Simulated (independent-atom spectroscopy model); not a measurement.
# CuAsS: what X-rays and electrons would show

Ahead of a measurement on CuAsS, estimate its photoelectron survey, its thin-foil X-ray spectrum, its attenuation of X-rays and its fluorescence spectrum.

Program: independent-atom spectroscopy model, version 2. Model: independent atoms, textbook formulas over atomic cross sections; no chemical shifts or fine structure; level and line energies, yields and scattering factors come from tables. All values are calculated, but those marked as tabulated.

## 1. What is given

```
formula          : CuAsS
density          : 4.877 g/cm³ (from a measured cell)
molar mass       : 170.53 g/mol
atoms per volume : 51.7 per nm³
```

| element | atoms (%) | mass (%) |
| --- | --- | --- |
| Cu | 33.3 | 37.3 |
| As | 33.3 | 43.9 |
| S | 33.3 | 18.8 |

## 2. XPS survey

Model: photoelectron survey: area = atoms x Dirac-Hartree-Slater cross section x dipole angular factor (unpolarised) x TPP-2M path with the stated gap; tabulated elemental binding energies, no chemical shifts, flat transmission; full shells over 14 eV, above 150 eV kinetic energy and 1 percent.

Input values:

```json
{
  "elements": ["Cu", "As", "S"],
  "counts": [1, 1, 1],
  "density": 4.877,
  "photon_energy": 9251.7,
  "source_analyser_angle": 54.7,
  "valence_electrons": 22,
  "tpp_gap_parameter": 0.0
}
```

Units: density in g/cm³, photon_energy in eV, source_analyser_angle in degrees, tpp_gap_parameter in eV.

Result record (digits trimmed):

```text
status: converged
peak_element: ["Cu", "Cu", "Cu", "As", "As", "S", "S", "As", "S", "Cu", "Cu", "Cu", "As", "As", "As", "S", "Cu"]
peak_orbital: ["3p3/2", "3p1/2", "3s", "3p3/2", "3p1/2", "2p3/2", "2p1/2", "3s", "2s", "2p3/2", "2p1/2", "2s", "2p3/2", "2p1/2", "2s", "1s", "1s"]
peak_binding [eV]: [75.1, 77.3, 122.5, 141.2, 146.2, 162.5, 163.6, 204.7, 230.9, 932.7, 952.3, 1096.7, 1323.6, 1359.1, 1527.0, 2472.0, 8979.0]
peak_area [% of strongest]: [4.7201, 2.5903, 10.777, 9.7934, 5.4388, 1.1411, 0.59785, 16.979, 8.5411, 33.925, 18.518, 67.92, 63.455, 35.062, 96.3, 100.0, 69.403]
```

With kinetic energies (work function left out):

```csv
peak,binding (eV),kinetic (eV),area (%)
Cu 3p3/2,75.1,9176.6,4.72
Cu 3p1/2,77.3,9174.4,2.59
Cu 3s,122.5,9129.2,10.8
As 3p3/2,141.2,9110.5,9.79
As 3p1/2,146.2,9105.5,5.44
S 2p3/2,162.5,9089.2,1.14
S 2p1/2,163.6,9088.1,0.598
As 3s,204.7,9047.0,17.0
S 2s,230.9,9020.8,8.54
Cu 2p3/2,932.7,8319.0,33.9
Cu 2p1/2,952.3,8299.4,18.5
Cu 2s,1096.7,8155.0,67.9
As 2p3/2,1323.6,7928.1,63.5
As 2p1/2,1359.1,7892.6,35.1
As 2s,1527.0,7724.7,96.3
S 1s,2472.0,6779.7,100
Cu 1s,8979.0,272.7,69.4
```

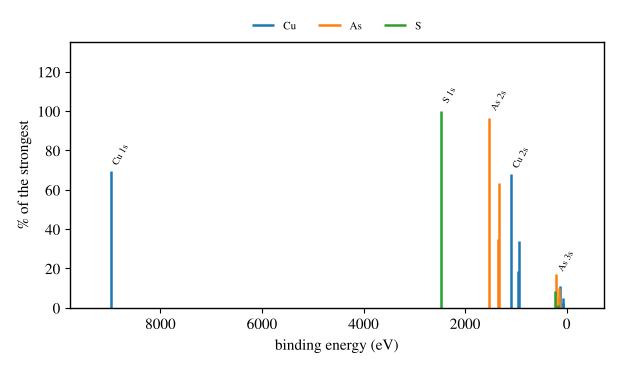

Stick spectrum (XPS), without widths or background.

## 3. Thin-foil X-ray spectrum

Model: thin-foil X-ray emission: photons = atoms x relativistic binary-encounter-Bethe cross section (averaged denominator) with Coster-Kronig feeding x tabulated yield and branching; no absorption or detector response; main K, L (from Ca) and M (from Gd) lines over 0.5 percent, close pairs merged.

Input values:

```json
{
  "elements": ["Cu", "As", "S"],
  "counts": [1, 1, 1],
  "density": 4.877,
  "beam_energy": 200.0,
  "range_end": 10
}
```

Units: density in g/cm³, beam_energy in keV, range_end in keV.

Result record (digits trimmed):

```text
status: converged
line_element: ["Cu", "Cu", "Cu", "Cu", "Cu", "As", "As", "As", "As", "As", "S", "S", "Cu", "Cu"]
line_name: ["Ll", "Ln", "La1+2", "Lb1", "Lb3+4", "Ll", "Ln", "La1+2", "Lb1", "Lb3+4", "Ka1+2", "Kb1+3", "Ka1+2", "Kb1+3"]
line_energy [keV]: [0.8113, 0.8312, 0.9295, 0.9494, 1.0225, 1.1196, 1.1551, 1.2819, 1.3174, 1.3839, 2.3074, 2.464, 8.0411, 8.9053]
line_intensity [% of strongest]: [6.2203, 1.4632, 100.0, 25.699, 5.0507, 4.5945, 1.7383, 98.797, 41.768, 5.8287, 93.416, 5.7675, 95.496, 12.782]
```

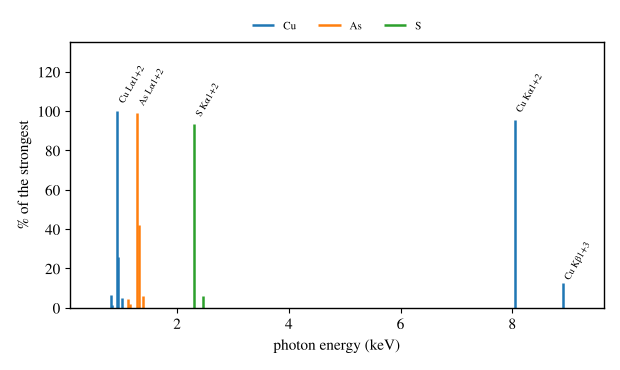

Stick spectrum (EDX), without widths or background.

## 4. How far X-rays get

Model: mass attenuation by the mixture rule over the Elam, Ravel and Sieber tables (photoabsorption, coherent and incoherent scattering); narrow-beam half-value layer.

Input values:

```json
{
  "elements": ["Cu", "As", "S"],
  "counts": [1, 1, 1],
  "density": 4.877,
  "photon_energy": [1.75, 10, 17.48, 40, 46.8, 50, 140.5, 200, 228.0, 511]
}
```

Units: density in g/cm³, photon_energy in keV.

Result record (digits trimmed):

```text
status: converged
mass_attenuation [cm^2/g]: [3006.2, 107.98, 48.919, 4.967, 3.2147, 2.6806, 0.24987, 0.15809, 0.13936, 0.083027]
half_value_layer [mm]: [0.00047278, 0.013162, 0.029054, 0.28614, 0.44211, 0.5302, 5.6879, 8.99, 10.199, 17.118]
photo_share [%]: [99.852, 98.605, 98.34, 93.191, 90.908, 89.709, 42.926, 23.36, 17.926, 3.134]
coherent_share [%]: [0.14734, 1.3218, 1.4436, 4.1939, 4.9985, 5.3663, 9.3374, 7.5906, 6.7037, 2.3381]
incoherent_share [%]: [0.00051592, 0.073575, 0.21664, 2.6154, 4.0933, 4.9244, 47.736, 69.05, 75.37, 94.528]
```

With the share that passes 1 mm:

| energy (keV) | μ/ρ (cm²/g) | μ (1/cm) | half-value layer (mm) | through 1 mm |
| --- | --- | --- | --- | --- |
| 1.750 | 3010 | 14700 | 4.73e-04 | < 1e-13 |
| 10.00 | 108 | 527 | 0.0132 | < 1e-13 |
| 17.48 | 48.9 | 239 | 0.0291 | 4.4e-11 |
| 40.00 | 4.97 | 24.2 | 0.286 | 0.089 |
| 46.80 | 3.21 | 15.7 | 0.442 | 0.21 |
| 50.00 | 2.68 | 13.1 | 0.530 | 0.27 |
| 140.5 | 0.250 | 1.22 | 5.69 | 0.89 |
| 200.0 | 0.158 | 0.771 | 8.99 | 0.93 |
| 228.0 | 0.139 | 0.680 | 10.2 | 0.93 |
| 511.0 | 0.0830 | 0.405 | 17.1 | 0.96 |

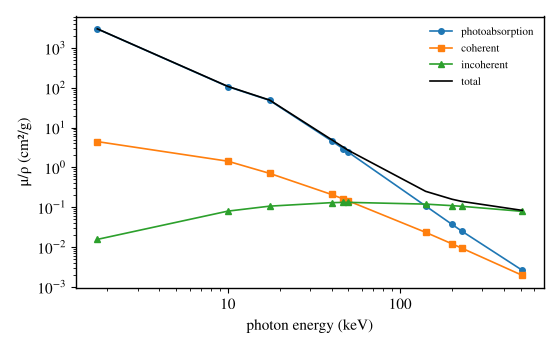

Mass attenuation by process at the energies asked; the lines only join the points, and edges between them don't show.

## 5. X-ray fluorescence of a thick sample

Model: primary fluorescence of a thick sample under monochromatic X-rays (Sherman equation, cascade cross sections of xraylib); no secondary enhancement or detector response; lines over 1 keV and 0.3 percent, close pairs merged; depth is the 1/e depth of the way in and out.

Input values:

```json
{
  "elements": ["Cu", "As", "S"],
  "counts": [1, 1, 1],
  "density": 4.877,
  "photon_energy": 8.048,
  "incidence_angle": 30,
  "take_off_angle": 60
}
```

Units: density in g/cm³, photon_energy in keV, incidence_angle in degrees, take_off_angle in degrees.

Result record (digits trimmed):

```text
status: converged
line_element: ["Cu", "As", "As", "As", "As", "S", "S"]
line_name: ["Lb3+4", "Ll", "La1+2", "Lb1", "Lb3+4", "Ka1+2", "Kb1+3"]
line_energy [keV]: [1.0225, 1.1196, 1.2819, 1.3174, 1.3839, 2.3074, 2.464]
line_intensity [% of strongest]: [0.35611, 0.35318, 10.412, 5.1464, 0.93175, 100.0, 7.209]
line_depth [um]: [0.34526, 0.39579, 0.54263, 0.57805, 0.3617, 1.0971, 1.281]
```

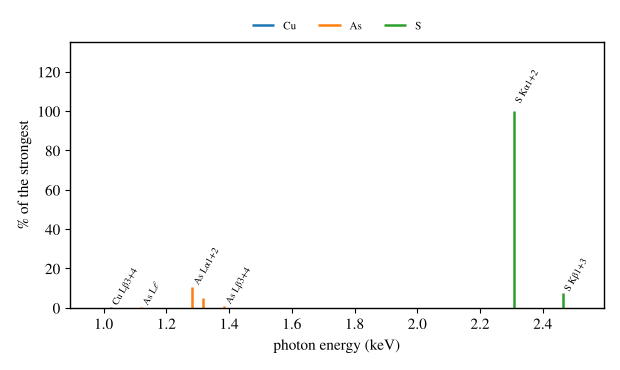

Stick spectrum (XRF); heights are relative areas.

## 6. Summary of results

| quantity | value |
| --- | --- |
| strongest photoelectron peak | S 1s, 2472 eV |
| strongest thin-foil line | Cu Lα1+2, 0.9295 keV |
| half-value layer at 1.750 and 511.0 keV | 4.73e-04 and 17.1 mm |
| strongest fluorescence line | S Kα1+2, 2.307 keV |
| depth of that line | 1.10 μm |

In the survey the strongest is S 1s at 2472 eV; As gives 42 % of the summed signal with 33 % of the atoms. As 2s follows closely at 96 %. At this photon energy non-dipole terms, left out here, change the areas. In the thin-foil spectrum the strongest is Cu Lα1+2 at 0.9295 keV; Cu gives 49 % of the summed signal with 33 % of the atoms. As Lα1+2 follows closely at 99 %. Cu Lβ3+4 and As Lℓ lie only 97 eV apart and may overlap. Absorption leads at 50.00 keV and Compton scattering from 140.5 keV on. In the fluorescence the strongest is S Kα1+2 at 2.307 keV; S gives 86 % of the summed signal with 33 % of the atoms. Bonding is absent from the model, so shifts and fine structure near edges are missing.
